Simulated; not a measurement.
**Single-point calculation, with input and output: AlNi**

System: AlNi (slab, 12 atoms in the cell).
Method: DFT, r2SCAN, plane waves, PAW, no spin polarisation.

The structure derives from a Materials Project entry.

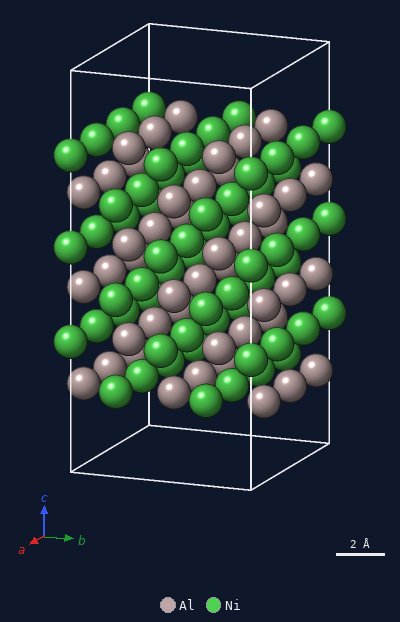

**Figure 1.** The input geometry (spheres-only view of the 3 × 2 repeat of the cell, with the vacuum cut short, seen slightly off an axis).

Input:
```yaml
crystal:
  lattice:
    - [2.8930919372, 0.0, 0.0]
    - [0.0, 4.0914498548, 0.0]
    - [0.0, 0.0, 25.2286246371]
  atoms:
    - { symbol: Al, position: [0.5, 0.0, 0.2940342076] }
    - { symbol: Ni, position: [0.0, 0.5, 0.3009955638] }
    - { symbol: Al, position: [0.5, 0.5, 0.3779236675] }
    - { symbol: Ni, position: [0.0, 0.0, 0.379229342] }
    - { symbol: Al, position: [0.5, 0.0, 0.4597568402] }
    - { symbol: Ni, position: [0.0, 0.5, 0.4588570638] }
    - { symbol: Al, position: [0.5, 0.5, 0.5402434028] }
    - { symbol: Ni, position: [0.0, 0.0, 0.5411429746] }
    - { symbol: Al, position: [0.5, 0.0, 0.62207619] }
    - { symbol: Ni, position: [0.0, 0.5, 0.6207707104] }
    - { symbol: Al, position: [0.5, 0.5, 0.705965677] }
    - { symbol: Ni, position: [0.0, 0.0, 0.6990043604] }
basis:
  ecutwfc: 420
kpoints:
  mp_grid: { grid: [12, 9, 1] }
hamiltonian:
  xc: r2scan
scf:
  occupations: { method: gaussian, width: 0.1 }
output:
  forces: true
  eigenvalues: true
efield:
  axis: 3
  dipole_correction: true
  ramp_width: 0.04
```

Machine: 4 threads of Arm Neoverse V1, 24 GiB of memory available, shared host.

Command:
```bash
dft run input.yaml --threads 4 --pin off --max-ram 8192MiB --backend cpu --events-out ev --progress --plain --runs-dir out
```

Log:
```
Warning: basis.ecutwfc = 420 eV is below the records' recommended 500 eV, and the density's cutoff is lower with it unless basis.ecutrho_ratio is high enough to keep the records' density cutoff: compare with a run at a higher cutoff
Engine: dft, aarch64-unknown-linux-gnu
Pseudopotentials: kind: paw
Pseudopotential: Al, paw, valence charge 3, recommended cutoff 500 eV (meta_gga), Al.paw
Pseudopotential: Ni, paw, valence charge 18, recommended cutoff 500 eV (meta_gga), Ni.paw
Functional definition: r2SCAN
  parameter k0 = 0.174
  parameter k1 = 0.065
  parameter a1 = 4.9479
  exchange = r2scan_x(k0 = k0, k1 = k1, a1 = a1)
  correlation = r2scan_c
Crystal: 12 atoms, lattice volume = 298.630 Å³
Basis set: ecut = 420 eV, 5829 PW (Γ), exchange–correlation on 80×120×720 points (64 copies of the dense FFT grid, shifted against one another)
Bands: 76, of which v1, the nominal top of the filled ones, is band 63 counted from 1 (62 counted from 0)
Symmetry: 4 space group operations
k-points: 35 of 108
Non-local potential: Al, projectors of the file, l = 0: 2, l = 1: 2, l = 2: 1
Non-local potential: Ni, projectors of the file, l = 0: 3, l = 1: 2, l = 2: 3, l = 3: 1
PAW form: soft (Blöchl's): semilocal exchange-correlation on the pseudo side does not see the compensation charge
PAW frozen core: Al, regenerated for the run's functional (the file was generated under x = pbe(κ = 0.804, μ = 0.2195149727645171), c = pbe(β = 0.06672455060314922))
PAW frozen core: Ni, regenerated for the run's functional (the file was generated under x = pbe(κ = 0.804, μ = 0.2195149727645171), c = pbe(β = 0.06672455060314922))
PAW one-centre angular grid: Al, 302 points (default); XC on 160 Gauss nodes
PAW one-centre angular grid: Ni, 590 points (default); XC on 160 Gauss nodes
Initial density: superposition of atomic densities (neutral atoms: chi_scale 0, normalization atom), corrected by the library's trained network
Initial wavefunctions: pseudopotential atomic-orbital guess
Functional: x = r2scan, c = r2scan; τ floored in thin density (d = 2e-4 eV/Å³)
SCF iter   1: F=—  HF=-38319.265020 eV  |F-HF|=—  |Δ(HF+E_count)|=         —  Δρ=2.03e-2  dr2=9.83e-1  dr2_τ=3.17e-1  ethr=1.77e-3  p=0.000 e·Å  D=9.29e-8 V/Å  ΔV_dip=-0.00 eV  dr2_dipole=4.49e-8  V_vac-E_F(+/−)=4.97/4.97 eV  ⟨swp⟩=9.2  Hψ=12806  notcnv=0  defer=41
efield: sawtooth ramp at fractional position 0.9800 (placed from the atoms, in the widest stretch of the axis that holds none; the zero of the levels goes with the place), width 0.0400; the density the first Hamiltonian is built on has a dipole p = 0.000 e·Å; the dipole correction subtracts the counter field D = 9.29e-8 V/Å, which shifts the + side's vacuum level by -0.00 eV against the − side's; the planar-averaged density in the ramp window peaks in size at 6.7e-5 e/Å³
preconditioner: auto → LDOS  [metal: Δε(μ)=0.035 eV  Ē_g=6.425 eV  σ=0.100 eV  W_gap=0.19  n_scr=62 (ndim 8)  ℏωp=19.0 eV  f_vac=0.455  D(μ)=4.34/eV (n_scr^D=22)  β→1.0]
SCF iter   2: F=—  HF=-38319.861389 eV  |F-HF|=—  |Δ(HF+E_count)|=   5.96e-1  Δρ=3.56e-2  dr2=2.40e0  dr2_τ=1.15e-2  ethr=7.80e-4  p=-0.000 e·Å  D=-7.96e-5 V/Å  ΔV_dip=0.00 eV  dr2_dipole=6.29e-5  V_vac-E_F(+/−)=4.76/4.75 eV  ⟨swp⟩=2.9  Hψ=5151  notcnv=0  defer=198  recentre
SCF iter   3: F=—  HF=-38319.586569 eV  |F-HF|=—  |Δ(HF+E_count)|=   2.75e-1  Δρ=1.04e-2  dr2=2.23e-1  dr2_τ=5.78e-4  ethr=7.80e-4  p=0.000 e·Å  D=6.18e-6 V/Å  ΔV_dip=-0.00 eV  dr2_dipole=5.32e-8  V_vac-E_F(+/−)=4.88/4.88 eV  ⟨swp⟩=2.3  Hψ=4179  notcnv=0  defer=198
SCF iter   4: F=—  HF=-38319.561884 eV  |F-HF|=—  |Δ(HF+E_count)|=   2.47e-2  Δρ=1.09e-3  dr2=3.11e-3  dr2_τ=5.54e-5  ethr=1.77e-4  p=-0.000 e·Å  D=-5.04e-6 V/Å  ΔV_dip=0.00 eV  dr2_dipole=1.16e-6  V_vac-E_F(+/−)=4.84/4.84 eV  ⟨swp⟩=2.2  Hψ=4432  notcnv=0  defer=193
SCF iter   5: F=—  HF=-38319.562307 eV  |F-HF|=—  |Δ(HF+E_count)|=   4.23e-4  Δρ=3.17e-4  dr2=2.43e-4  dr2_τ=9.82e-6  ethr=2.47e-6  p=0.000 e·Å  D=7.02e-6 V/Å  ΔV_dip=-0.00 eV  dr2_dipole=1.33e-7  V_vac-E_F(+/−)=4.83/4.83 eV  ⟨swp⟩=3.0  Hψ=4937  notcnv=0  defer=193
SCF iter   6: F=—  HF=-38319.562679 eV  |F-HF|=—  |Δ(HF+E_count)|=   3.72e-4  Δρ=1.08e-4  dr2=2.71e-5  dr2_τ=1.65e-6  ethr=1.93e-7  p=0.000 e·Å  D=7.83e-6 V/Å  ΔV_dip=-0.00 eV  dr2_dipole=2.29e-8  V_vac-E_F(+/−)=4.83/4.83 eV  ⟨swp⟩=2.1  Hψ=3881  notcnv=0  defer=193
SCF iter   7: F=—  HF=-38319.562779 eV  |F-HF|=—  |Δ(HF+E_count)|=   1.00e-4  Δρ=4.72e-5  dr2=4.06e-6  dr2_τ=7.28e-8  ethr=2.15e-8  p=0.000 e·Å  D=3.56e-6 V/Å  ΔV_dip=-0.00 eV  dr2_dipole=1.65e-8  V_vac-E_F(+/−)=4.83/4.83 eV  ⟨swp⟩=2.6  Hψ=4329  notcnv=0  defer=193
SCF iter   8: F=—  HF=-38319.562781 eV  |F-HF|=—  |Δ(HF+E_count)|=   2.45e-6  Δρ=2.43e-5  dr2=1.44e-6  dr2_τ=1.14e-8  ethr=3.22e-9  p=0.000 e·Å  D=2.02e-6 V/Å  ΔV_dip=-0.00 eV  dr2_dipole=9.73e-11  V_vac-E_F(+/−)=4.83/4.83 eV  ⟨swp⟩=2.1  Hψ=3740  notcnv=0  defer=193
SCF iter   9: F=—  HF=-38319.562782 eV  |F-HF|=—  |Δ(HF+E_count)|=   2.70e-7  Δρ=9.01e-6  dr2=2.33e-7  dr2_τ=2.19e-9  ethr=1.14e-9  p=0.000 e·Å  D=8.27e-7 V/Å  ΔV_dip=-0.00 eV  dr2_dipole=9.51e-10  V_vac-E_F(+/−)=4.83/4.83 eV  ⟨swp⟩=2.3  Hψ=3594  notcnv=0  defer=193
SCF iter  10: F=-38319.562782 eV  HF=-38319.562782 eV  |F-HF|=1.03e-7  |Δ(HF+E_count)|=   5.17e-8  Δρ=4.84e-6  dr2=4.79e-8  dr2_τ=4.98e-10  ethr=7.94e-11  p=-0.000 e·Å  D=-1.22e-7 V/Å  ΔV_dip=0.00 eV  dr2_dipole=5.04e-10  V_vac-E_F(+/−)=4.84/4.84 eV  ⟨swp⟩=17.3  Hψ=14539  notcnv=0
SCF 1 converged in 10 iterations: F = -38319.562782 eV  dr2 = 4.79e-8
  greatest PAW one-centre occupation: 1.001 electrons in one spin orbital (limit 2), on the Ni atom at site 1 (counted from 0), in its partial waves of l = 1
```

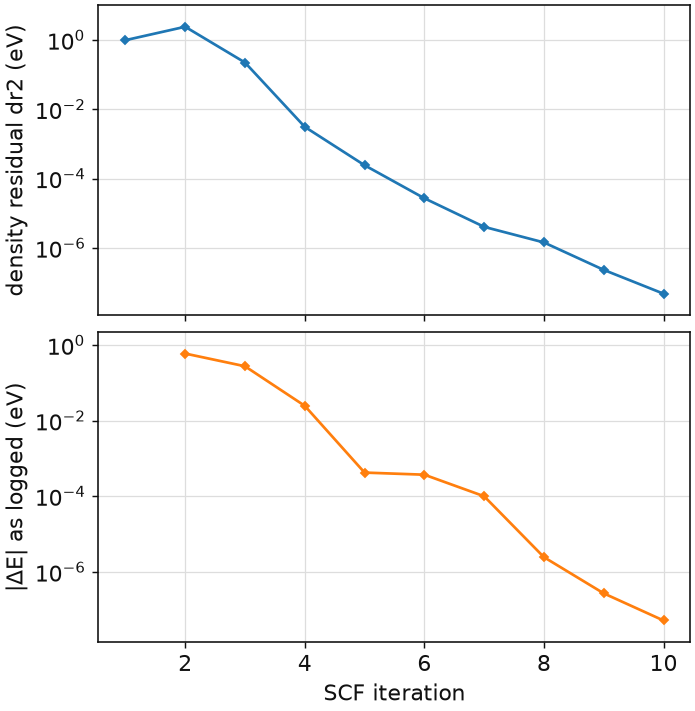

**Figure 2.** Convergence of the self-consistent field: density residual dr2 and size of the energy change against the SCF iteration. The residual comes down, with one marked jump up, by a factor of about 2.5, at step 2.

```
SCF converged after 10 iterations
Free energy (F): -38319.562782 eV
Harris-Foulkes:  -38319.562782 eV  (|F-HF|=1.03e-7)
Internal energy: -38319.536968 eV  (E = F + TS)
E sigma→0 (E₀):  -38319.549875 eV
Entropy (-TS):   -0.025814 eV (-2.151 meV/atom)
Fermi energy:    4.180118 eV
Dipole field:    D = -0.000025 V/Å  (p = -0.000041 e·Å, saw-weighted, corrected)
Work function:   Φ+ = 4.8353 eV   Φ− = 4.8347 eV
Levels:          The Fermi level and band energies are counted from a zero that moves with the ramp; work functions are not
--- Per-component energies (eV) ---
  E_band       = -3358.463533
  E_kinetic    = 1853.766782
  E_local      = -166488.276675  (includes V_loc(G=0)·N_el)
  E_nonlocal   = 3910.118676
  E_hartree    = 80809.282637
  E_xc         = -694.823124
  E_vxc        = -894.606696  (∫ρ·V_xc dr)
  E_paw        = -12723.002300  (= ΣΔE_a)
  E_vpaw       = -3419.929976  (= ΣTr[D̂ρ^β])
  E_aug_tail   = 0.002899  (compensation charges beyond the density's cutoff)
  E_vtau       = 61.927944  (kinetic-family band-sum trace: ∫τ·v_τ [+ j·A + Jᵃ·Aᵃ] dr)
  E_efield     = 0.000000  (sawtooth field / dipole correction)
  E_vefield    = 0.000000  (∫n·V_field dr)
  E_ewald      = 55015.555195
  E_core_change = -2.161060  (= ΣΔE_core)
  E_smearing   = -0.025814  (= −TS)
  E_closure    = -0.000000  (closes the sum)
  Σ components = -38319.562782   (vs F -38319.562782, Δ=0.00e0)
--- Forces (eV/Å), atoms counted from 1 ---
  atom   1  Al     0.00000000     0.00000000     0.20529819
  atom   2  Ni     0.00000000     0.00000000     0.24179540
  atom   3  Al     0.00000000     0.00000000    -0.04226529
  atom   4  Ni     0.00000000     0.00000000    -0.01274042
  atom   5  Al     0.00000000     0.00000000    -0.02046421
  atom   6  Ni     0.00000000     0.00000000    -0.01797371
  atom   7  Al     0.00000000     0.00000000     0.02042541
  atom   8  Ni     0.00000000     0.00000000     0.01793809
  atom   9  Al     0.00000000     0.00000000     0.04229813
  atom  10  Ni     0.00000000     0.00000000     0.01275856
  atom  11  Al     0.00000000     0.00000000    -0.20528790
  atom  12  Ni     0.00000000     0.00000000    -0.24176064
  max |Σ_I F_I| component: 2.16e-5 eV/Å
--- Band table (eV; the first three rows and the last of 35) ---
  k-point 0: bands = ["-102.7593", "-102.7581", "-102.7032", "-102.7031", "-102.4130", "-102.4130", "-61.6959", "-61.6953", "-61.6943", "-61.6917", "-61.6857", "-61.6825", "-61.6494", "-61.6491", "-61.6369", "-61.6368", "-61.6097", "-61.6096", "-61.4550", "-61.4550", "-61.3171", "-61.3171", "-61.2499", "-61.2499", "-7.2134", "-6.4385", "-5.3281", "-3.9313", "-2.3921", "-1.3873", "0.3153", "0.4061", "0.8768", "0.8825", "0.9101", "0.9363", "0.9996", "1.1802", "1.1961", "1.2426", "1.2886", "1.7949", "1.9913", "2.0855", "2.0964", "2.1058", "2.2159", "2.2293", "2.2694", "2.3782", "2.3950", "2.4251", "2.5108", "2.5151", "2.7121", "2.7280", "2.7351", "2.7549", "2.8893", "2.8980", "2.9095", "2.9611", "3.6815", "4.6744", "5.9155", "6.1924", "6.6478", "7.0521", "7.3942", "7.5250", "7.8233", "8.3054", "8.8427", "9.1440", "9.1468", "9.3772"]
  k-point 1: bands = ["-102.7593", "-102.7581", "-102.7032", "-102.7031", "-102.4130", "-102.4130", "-61.6958", "-61.6954", "-61.6943", "-61.6921", "-61.6855", "-61.6824", "-61.6493", "-61.6492", "-61.6369", "-61.6368", "-61.6097", "-61.6096", "-61.4550", "-61.4550", "-61.3171", "-61.3171", "-61.2499", "-61.2499", "-7.0951", "-6.3215", "-5.2137", "-3.8211", "-2.3001", "-1.4804", "-0.2190", "-0.1447", "0.4070", "0.7395", "0.8862", "0.9950", "1.1605", "1.2617", "1.2934", "1.3491", "1.5434", "1.7653", "1.9700", "2.0639", "2.0663", "2.0752", "2.1971", "2.2203", "2.2294", "2.3615", "2.3826", "2.4111", "2.5032", "2.5327", "2.6517", "2.6828", "2.7256", "2.7384", "2.9037", "2.9045", "3.0263", "3.0547", "3.5642", "4.2294", "5.1514", "6.4985", "6.7644", "7.4113", "7.4943", "8.0445", "8.1801", "8.4094", "8.9840", "9.1909", "9.4962", "9.5579"]
  k-point 2: bands = ["-102.7591", "-102.7582", "-102.7032", "-102.7031", "-102.4130", "-102.4130", "-61.6957", "-61.6956", "-61.6945", "-61.6929", "-61.6850", "-61.6825", "-61.6493", "-61.6491", "-61.6369", "-61.6367", "-61.6097", "-61.6096", "-61.4551", "-61.4550", "-61.3171", "-61.3171", "-61.2499", "-61.2498", "-6.7424", "-5.9731", "-4.8734", "-3.4949", "-2.1429", "-2.0853", "-1.1900", "-0.6690", "-0.2236", "0.2604", "0.7516", "1.0314", "1.2198", "1.3331", "1.4636", "1.4725", "1.6899", "1.7045", "1.9242", "1.9940", "2.0169", "2.0268", "2.1305", "2.1637", "2.2070", "2.2870", "2.3625", "2.3978", "2.5062", "2.5189", "2.5276", "2.5327", "2.7362", "2.7461", "2.9248", "2.9276", "3.1855", "3.1986", "3.7176", "3.8211", "4.3157", "5.3447", "7.0161", "7.3715", "8.5046", "8.6511", "8.6516", "9.1046", "9.4829", "9.7653", "9.8453", "10.5064"]
  k-point 34: bands = ["-102.7574", "-102.7571", "-102.7018", "-102.7017", "-102.4116", "-102.4116", "-61.7182", "-61.7178", "-61.6933", "-61.6926", "-61.6817", "-61.6810", "-61.6473", "-61.6471", "-61.6348", "-61.6347", "-61.6324", "-61.6323", "-61.4531", "-61.4531", "-61.3395", "-61.3395", "-61.2480", "-61.2479", "-1.7963", "-1.4590", "-1.3295", "-1.2355", "-0.9820", "-0.6451", "-0.6250", "-0.3335", "-0.2425", "0.3472", "0.5636", "0.7728", "1.0323", "1.0609", "1.1319", "1.2484", "1.3506", "1.6116", "1.6603", "1.7167", "1.9414", "2.0393", "2.1110", "2.1740", "2.2103", "2.2274", "2.3399", "2.4181", "2.4402", "2.5553", "2.6305", "2.7073", "2.7092", "2.8223", "3.1836", "3.2323", "3.2855", "3.3140", "3.5624", "3.5973", "3.7020", "3.7369", "5.9511", "6.1982", "6.4271", "6.4753", "6.6914", "7.3090", "7.3980", "7.5022", "8.3801", "8.6073"]
```

Key numbers:

| quantity | value |
| --- | --- |
| outcome | converged |
| electrons treated | 126 |
| free energy | −38319.5628 eV |
| Fermi energy | 4.180 eV |
| gap on the k-point mesh | none (metallic) |
| largest force (length of the vector) | 0.242 eV/Å |
| wall time | 38 s (CPU time 2.5 min) |
| peak memory | 1.3 GiB |

Remarks:

Settings chosen away from the usual ones: hamiltonian.xc set to r2scan (from pbe). These settings are looser than, or depart from, a standard set-up, so the numbers are not reference values for this system. The program warns: the cutoff is below the recommended one. The run has no spin polarisation, so a magnetic state may lie lower.
